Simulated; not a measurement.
# Ba_Sr in SrO (Fm-3m), charge +1, part 2 of 2

One charge state (+1) of a substitutional impurity in SrO (Fm-3m), run in a cell of 54 host atoms with 1 Sr taken out and 1 Ba put in.

Plane-wave PAW DFT, r2SCAN; relaxation and single points of a defect supercell at fixed charge in a uniform background.

So far: The structure; Relaxing the atoms, r2SCAN.

## Step 2: Relaxing the atoms, r2SCAN (continued)

Level of this step: plane-wave PAW DFT, r2SCAN; relaxation of all atoms of a defect supercell at fixed charge in a uniform background; PAW set soft_1.

Relaxation path:

```tsv
step	energy less that of the first step (eV)	largest force component (eV/Å)
1	0.0000	0.7860
2	0.4099	1.0588
3	-0.5914	0.1392
4	-0.6101	0.0953
5	-0.6152	0.0177
6	-0.6152	0.0177
7	-0.6154	0.0034
```

Relaxation step 2 was tried and not accepted.

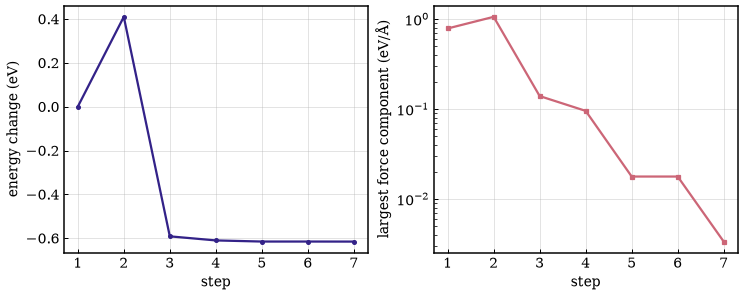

Energy and largest force along the relaxation.

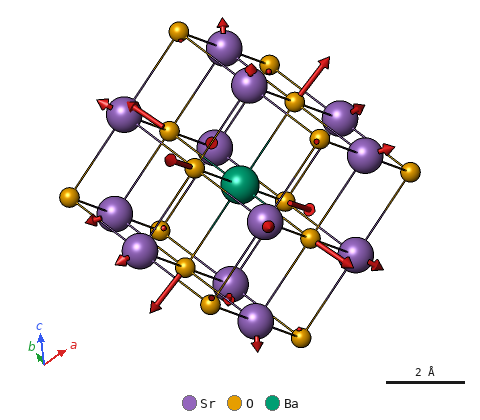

Displacements in the relaxation from the typed sites near the centre, exaggerated, the mean shift taken out; the longest in the cell stands for 0.08 Å.

The atoms that moved most (Å, from the sites as typed, ahead of the random displacement, the mean shift of all atoms taken out):

```tsv
atom	dx	dy	dz	length
O34	0.005	-0.076	-0.003	0.076
O36	0.075	-0.003	-0.003	0.076
O48	-0.005	0.075	0.002	0.075
O30	0.005	-0.002	-0.075	0.075
O46	-0.075	0.003	0.004	0.075
O52	-0.005	0.002	0.075	0.075
Sr43	-0.019	0.001	0.021	0.029
Sr11	0.019	-0.001	-0.021	0.029
```

The largest force component ends at 0.0034 eV/Å, within the tolerance of 0.02 eV/Å. The energy fell by 0.62 eV, counted from the randomly displaced start.

Neighbours of Ba27 at the end:

```tsv
atom	distance (Å)
O46	2.655
O30	2.655
O52	2.655
O48	2.656
O34	2.656
O36	2.656
Sr23	3.675
Sr31	3.675
Sr25	3.675
Sr21	3.675
Sr29	3.675
Sr33	3.675
Sr45	3.676
Sr9	3.676
Sr39	3.677
Sr43	3.677
```

## Step 3: Levels and charges at this geometry

The relaxed structure is kept and the sampling changed to a 2×2×2 shifted mesh. This run also reports how far each state near the gap is spread, and the spin density at the nuclei.

The sampling is now a 2×2×2 shifted mesh.

Input file qp1_M1.point/input.yaml:

```yaml
crystal:
  checkpoint: "../qp1_M1.relax.run"
  host: checkpoint
total_charge: 1
basis:
  ecutwfc: 500
  xc_grid: 2
hamiltonian:
  xc: r2scan
  pseudopotentials: { kind: paw, paw: { folder: soft_1 } }
kpoints:
  mp_grid: { grid: [2, 2, 2], shift: [0.5, 0.5, 0.5] }
magnetization:
  spin_polarized: true
  initial_magnetization: 1
  spin_locking: { lock_magnetization: hard }
scf:
  occupations: { method: fermi_dirac, width: 0.01 }
  max_iter: 80
output:
  forces: true
  eigenvalues: true
  charged_corrections:
    epsilon: 3.86
    static_epsilon: 21.43
    defect_position: [0.5, 0.5, 0.5]
  eigenstates: { localisation: true }
  populations: true
  efg: {}
  band_densities: [{ bands: [v1, v1] }, { bands: [c1, c1] }]
  write_density: true
  write_potential: true
  volumetric_format: npy
checkpoint:
  read: "../qp1_M1.relax.run"
  write: "../qp1_M1.point.run"
  compress: false
  write_wavefunctions: false
  write_every: 100000
```

Command:

```bash
dft run input.yaml --threads 4 --pin off --max-ram 15073MiB --backend cpu --events-out ev --progress --plain --runs-dir out
```

Numbers of over 12 decimals in the logs are rounded to 6 here.

Output:

```text
[...]
crystal.checkpoint: the structure is that of <dir>, a `relax` run, at its step 7: its result, under r2scan at a charge of 1 e; 54 atoms read, 0 with a starting moment; crystal.structure_sha256 for this input is
Sr, Ba: output.efg is read without spin–orbit coupling, which moves field gradients at and beside such atoms by some per cent and up to a factor of two; PAW files take it under magnetization.noncollinear and magnetization.spin_orbit
[...]
Crystal: 54 atoms, lattice volume = 927.516 Å³
Basis set: ecut = 500 eV, 23505 PW (Γ), exchange–correlation on 160×160×160 points (8 copies of the dense FFT grid, shifted against one another)
Bands: 270, of which v1, the nominal top of the filled ones, is band 216 counted from 1 (215 counted from 0)
Symmetry: 1 space group operations
[...]
k-points: 4 of 8 (time reversal used)
[...]
Stability of the state it starts from, as read at its close in the collinear treatment: not read, because the mixer in use, unlike msr1, does not test its closes by its own steps (another_mixer); its run was given moments
Starting moments: Σ|m| = 1 μB on 54 of 54 sites; this step starts from the density that it was given
[...]
SCF iter   1: F=—  HF=-113847.275961 eV  |F-HF|=—  |Δ(HF+E_count)|=         —  Δρ=1.83e-3 (↑2.57e-4 ↓1.83e-3)  dr2=3.60e-2  dr2_τ=4.86e-4  dr2_m=7.27e-3  M=1.000 μB ∫|m|=1.204 μB  β_m=1.20  ethr=9.00e-6  ⟨swp⟩=9.6  Hψ=20134  notcnv=0  defer=85
[...]
spin=Collinear: Kerker preconditioning applied to the charge; magnetization (m = ρ↑ − ρ↓) channel mixes plain (no charge-response kernel on spin).
SCF iter   2: F=—  HF=-113847.277462 eV  |F-HF|=—  |Δ(HF+E_count)|=   1.50e-3  Δρ=1.56e-3 (↑6.00e-4 ↓1.56e-3)  dr2=5.11e-2  dr2_τ=2.40e-4  dr2_m=2.63e-3  M=1.000 μB ∫|m|=1.199 μB  β_m=1.20  ethr=8.36e-6  ⟨swp⟩=2.1  Hψ=3659  notcnv=0  defer=292  κ⁻¹=1.0e0(r=1)
[...]
SCF iter  26: F=-113847.279979 eV  HF=-113847.279979 eV  |F-HF|=1.18e-9  |Δ(HF+E_count)|=  5.97e-10  Δρ=3.44e-7 (↑1.94e-7 ↓3.44e-7)  dr2=2.46e-9  dr2_τ=2.89e-11  dr2_m=1.35e-10  M=1.000 μB ∫|m|=1.190 μB  ethr=1.22e-12  ⟨swp⟩=7.1  Hψ=10232  notcnv=0
SCF 1 converged in 26 iterations: F = -113847.279979 eV  dr2 = 2.46e-9
[...]
this state was not tested for a lower state beside it, because the mixer in use, unlike msr1, does not test its closes by its own steps (another_mixer; see scf.mixing.algorithm and scf.lower_state_search)
SCF converged after 26 iterations
Magnetization: 1.0000 μB (216.0000 up, 215.0000 down)
Absolute magnetization: 1.1883 μB (∫|ρ↑−ρ↓|, with the PAW one-centre terms)
[...]
Per-site moments (μB) at R_I (Å): [(-0.000337235, 1.064352), (0.100880, 1.061462), (-0.000337972, 1.064276), [... 51 left out ...]
Free energy (F): -113847.279979 eV
[...]
Internal energy: -113847.265572 eV  (E = F + TS)
E sigma→0 (E₀):  -113847.272775 eV
Entropy (-TS):   -0.014407 eV (-0.267 meV/atom)
Fermi energy:    7.537641 (↑ 9.546226, ↓ 7.537575) eV
[...]
--- Forces (eV/Å), atoms counted from 1 ---
  atom   1  Sr    -0.01298274    -0.02182378    -0.02204168
  atom   2  O     -0.00096889    -0.00009663     0.00093395
  [... 24 atoms left out ...]
  atom  27  Ba     0.00184154    -0.00081362     0.00011445
  [... 1 atom left out ...]
  atom  29  Sr     0.02510842     0.01020317     0.00274219
  atom  30  O     -0.01410873     0.01920151     0.03951958
  [... 2 atoms left out ...]
  atom  33  Sr     0.02206850     0.00396038     0.00970328
  atom  34  O     -0.01346809     0.04105451     0.02039950
  [... 1 atom left out ...]
  atom  36  O     -0.04914930     0.00694964     0.00721190
  [... 8 atoms left out ...]
  atom  45  Sr     0.00666129     0.01756224     0.01884756
  atom  46  O      0.04681344    -0.00653821    -0.00877264
  [... 1 atom left out ...]
  atom  48  O      0.01277450    -0.04045321    -0.01990365
  [... 3 atoms left out ...]
  atom  52  O      0.01358458    -0.01901458    -0.03898203
  [... 2 atoms left out ...]
  max |Σ_I F_I| component: 3.30e-3 eV/Å
--- PAW observables at the nuclei: V_zz in 10²¹ V/m², potentials from the cell's mean, atoms counted from 1 ---
  [... 52 lines on atoms farther from the defect left out ...]
  atom  27  Ba V_zz =    -3.360495   η = 0.1177   by run symmetry: allowed
            electrostatic potential = -9625.027187 V   contact ρ = 2228550.799760 e/Å³   contact ρ_s (e/Å³): all electrons -0.306401, valence -0.433009
  [... 2 lines on atoms farther from the defect left out ...]
  atom  29  Sr V_zz =    +1.374510   η = 0.1788   by run symmetry: allowed
[...]
atom  30  O  V_zz =    +0.775602   η = 0.4396   by run symmetry: allowed
[...]
atom  33  Sr V_zz =    +1.358449   η = 0.1949   by run symmetry: allowed
[...]
atom  34  O  V_zz =    +0.739808   η = 0.4715   by run symmetry: allowed
[...]
atom  36  O  V_zz =    +1.058461   η = 0.2968   by run symmetry: allowed
[...]
atom  45  Sr V_zz =    +1.271643   η = 0.4459   by run symmetry: allowed
[...]
atom  46  O  V_zz =    +1.052779   η = 0.2976   by run symmetry: allowed
[...]
atom  48  O  V_zz =    +0.740179   η = 0.4706   by run symmetry: allowed
[...]
atom  52  O  V_zz =    +0.779100   η = 0.4362   by run symmetry: allowed
[...]
--- Charged-cell corrections in eV (Makov–Payne, q = +1.000 e, ε = 3.860 of the electrons, 21.430 with the ions) ---
[...]
E_corr1          = +0.552417  (monopole, q²α_M/2εL)
  F Makov-Payne    = n/a  (the rows are of the electrons' constant alone; dft place-levels tells what screens the charge)
[...]
--- Band table (eV; the first three rows and the last of 8) ---
[...]
[... further k-points left out ...]
--- Löwdin populations: 54 sites ---
  site symbol       q [e]    m [muB]
     0     Sr      8.3295    -0.0009
     1      O      7.3233     0.1074
  [... 24 atoms left out ...]
    26     Ba      8.2209     0.0095
  [... 1 atom left out ...]
    28     Sr      8.3300    -0.0015
    29      O      7.3334     0.0869
  [... 2 atoms left out ...]
    32     Sr      8.3300    -0.0015
    33      O      7.3341     0.0856
  [... 1 atom left out ...]
    35      O      7.3282     0.0964
  [... 8 atoms left out ...]
    44     Sr      8.3299    -0.0014
    45      O      7.3282     0.0964
  [... 1 atom left out ...]
    47      O      7.3341     0.0855
  [... 3 atoms left out ...]
    51      O      7.3333     0.0869
  [... 2 atoms left out ...]
  spilling = 0.017811 (of n_electrons = 431.000000)
--- Band densities, each state counted as filled ---
  window                                       electrons  max residual (eV)  cut levels
  bands: [v1, v1]                    1.000000 + 1.000000             1.3e-8           1
  bands: [c1, c1]                    1.000000 + 1.000000             1.6e-4           0
```

The job ended after 9.6 min (4 threads of Arm Neoverse V1, shared host; peak memory 6.5 GiB; 36 min of CPU time).

Under r2SCAN at a 2×2×2 shifted mesh the largest force component on this structure is 0.05 eV/Å.

From eigenstates.tsv, first k-point; energies on the run's zero. The participation number counts the atoms that a state is spread over, of 54; bands count from 0.

```tsv
spin	band	energy (eV)	occupation	participation	largest share on	share
down	209	7.446	1.00	20.1	O54	0.09
down	210	7.455	1.00	20.5	O22	0.07
down	211	7.511	0.93	13.1	O34	0.10
down	212	7.528	0.72	19.7	O34	0.09
down	213	7.529	0.69	21.3	O36	0.10
down	214	7.544	0.34	23.0	O34	0.08
down	215	7.548	0.26	19.9	O36	0.11
down	216	11.835	0.00	45.7	Ba27	0.06
down	217	11.869	0.00	45.6	Ba27	0.06
down	218	11.870	0.00	45.6	Ba27	0.06
down	219	12.356	0.00	46.7	Ba27	0.04
up	210	7.402	1.00	20.7	O54	0.09
up	211	7.402	1.00	19.9	O54	0.09
up	212	7.406	1.00	19.8	O22	0.08
up	213	7.408	1.00	23.2	O42	0.07
up	214	7.486	1.00	22.8	O54	0.06
up	215	7.487	1.00	23.0	O28	0.06
up	216	11.835	0.00	45.6	Ba27	0.06
up	217	11.869	0.00	45.5	Ba27	0.06
up	218	11.870	0.00	45.5	Ba27	0.06
up	219	12.356	0.00	46.7	Ba27	0.04
up	220	12.358	0.00	46.8	Ba27	0.04
```

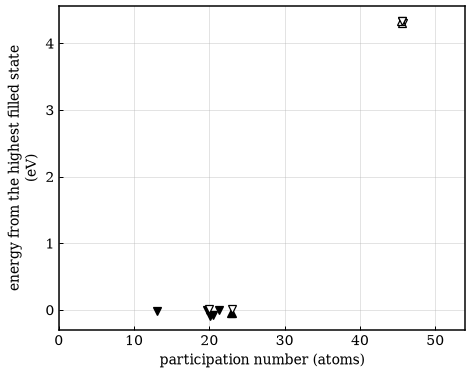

States next to the filling edge at the first k-point: energy against spread. Filled marks are occupied, open marks empty; triangles up and down are the spins.

Löwdin populations of the atoms near the centre, and their excess over far atoms of the same element, which can also hold differences between inequivalent host sites (the log counts sites from 0):

```tsv
atom	distance from the centre (Å)	electrons	excess
Ba27	0.01	8.221	-
O48	2.65	7.334	-0.025
O52	2.65	7.333	-0.026
O36	2.65	7.328	-0.031
O46	2.66	7.328	-0.031
O30	2.66	7.333	-0.026
O34	2.66	7.334	-0.025
Sr29	3.67	8.330	0.002
```

The largest moments in the atoms' spheres: O2 0.10, O36 0.09, O46 0.09, O52 0.08, O30 0.08, O34 0.08 μB.

Isotropic hyperfine couplings from the contact spin densities (Fermi contact term with core polarisation, no dipolar part), the largest:

```tsv
atom	isotope	distance from the centre (Å)	contact spin density (e/Å³)	A (MHz)
Ba27	137Ba	0.01	-0.306	-22.7
O2	17O	7.74	0.0859	-7.7
O36	17O	2.65	0.0791	-7.1
O46	17O	2.66	0.0790	-7.1
O52	17O	2.65	0.0710	-6.4
O30	17O	2.66	0.0708	-6.4
O48	17O	2.65	0.0697	-6.3
O34	17O	2.66	0.0696	-6.3
Sr17	87Sr	5.16	-0.0831	2.4
Sr37	87Sr	5.17	-0.0829	2.4
```

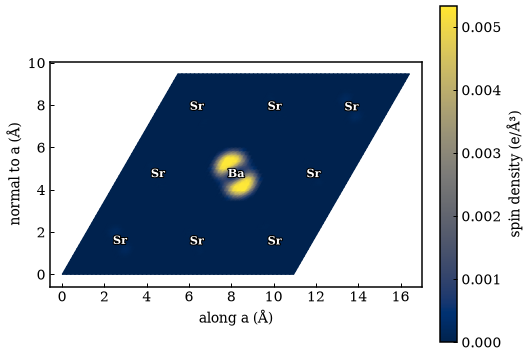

Spin density in the ac plane at fractional y = 0.500, through the centre, with atoms of Sr and Ba within 0.45 Å of it.

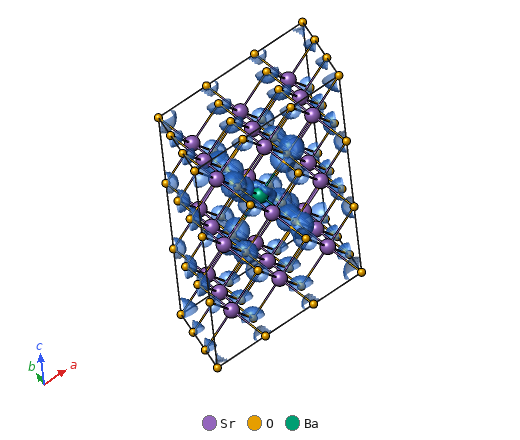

Surface of spin density = 0.0062 e/Å³, which holds about 70 % of the integral of its size. Bonds to atoms that aren't drawn are left out.

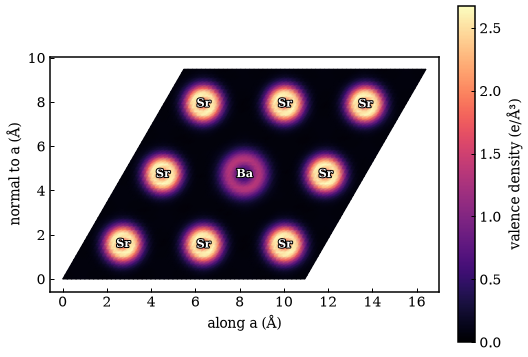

Valence density in the ac plane at fractional y = 0.500, through the centre, with atoms of Sr and Ba within 0.45 Å of it. It is the smooth field of the valence electrons, not physical close to the nuclei.

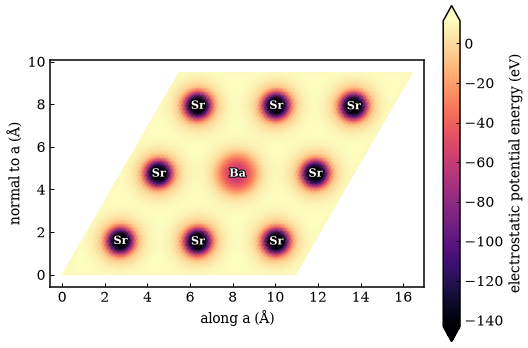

Electrostatic potential energy in the ac plane at fractional y = 0.500, through the centre, with atoms of Sr and Ba within 0.45 Å of it. With pseudopotentials it is smooth inside the atoms' cores, unlike the true potential.

From the caveats of place-levels on the r2SCAN run of this state at a 2×2×2 shifted mesh, each cut to its opening words:

- charge +1 (1 μB): it parts from the run at its places by a charge that spreads by about 3 Å along one vector (1.5 Å or more is wide), by its potential at epsilon 3.86, taken for [...]
- charge +1 (1 μB): a band-filling correction moves a carrier to the host's band edge, which changes its energy by -0.124 eV
- charge +1 (1 μB): its alignment with the host at atomic sites is doubtful: the cell is too small to show whether the defect's potential has decayed: take a larger one
- charge +1 (1 μB): flagged: stability check not made

## Step 4: Results

| Quantity | Value |
| --- | --- |
| charge | +1 |
| total moment | 1.00 μB, locked in the input |
| energy gained in the first finished relaxation of this state as set up | 0.62 eV, from the randomly displaced start |
| largest displacement from the ideal sites | 0.08 Å |
| neighbours of Ba27 | O 2.65, O 2.66, O 2.66, O 2.66, O 2.66, O 2.66 Å |
| move of Ba27 off its site | 0.00 Å |
| states at the filling edge | filled in part |
| largest moment in an atom's sphere | 0.10 μB on O2 |

At charge +1 the cell relaxes by 0.62 eV from its start (a figure that depends in part on that start) in its first finished relaxation; after the last one (r2SCAN) atoms stand up to 0.08 Å from the ideal sites. place-levels (r2SCAN) holds charge +1 at 1 μB, and puts (+1/0) at 0.00 eV (with band filling) above the valence top, with a gap of 3.80 eV. The energy fell by 0.615 eV from the randomly displaced start; against the sites as typed, O34 ends farthest off, by 0.08 Å, once the mean shift is taken out. Against a neutral run at the same places, place-levels reads the difference in charge as wide (3.02 Å where it is widest against the cell, wide from 1.55 Å); the carrier so read can be that of either run. Under r2SCAN at a 2×2×2 shifted mesh, some levels at the filling edge are filled in part, under a smearing of 0.01 eV. Under r2SCAN at a 2×2×2 shifted mesh, the place-levels run that reads this state adds a band-filling term of -0.12 eV, which it does where it finds carriers beyond a band edge of the host. Under r2SCAN the spin or a carrier reads as spread out; as far as it is, those hyperfine couplings shrink as the cell grows and aren't those of a centre alone. Keep in mind: r2SCAN makes the gap too small and tends to spread out bound carriers; spin–orbit coupling, which can matter with heavy atoms, is left out.

[Logs are printed without paths, hosts, clocks, repeated set-up lines and the standing remarks that a program may print on its own settings, such as how far it seeks lower states.]

[Hosts, paths, dates, database ids (printed as entryN), source tags and the programs' standing remarks are cut or masked in the printed files.]

[A defect's name tells the site on which it was built; relaxed atoms can leave that site.]

[For some hosts the program warned that the k-mesh of the response run may be too coarse for force constants and the static dielectric constant; such warnings are not shown here.]
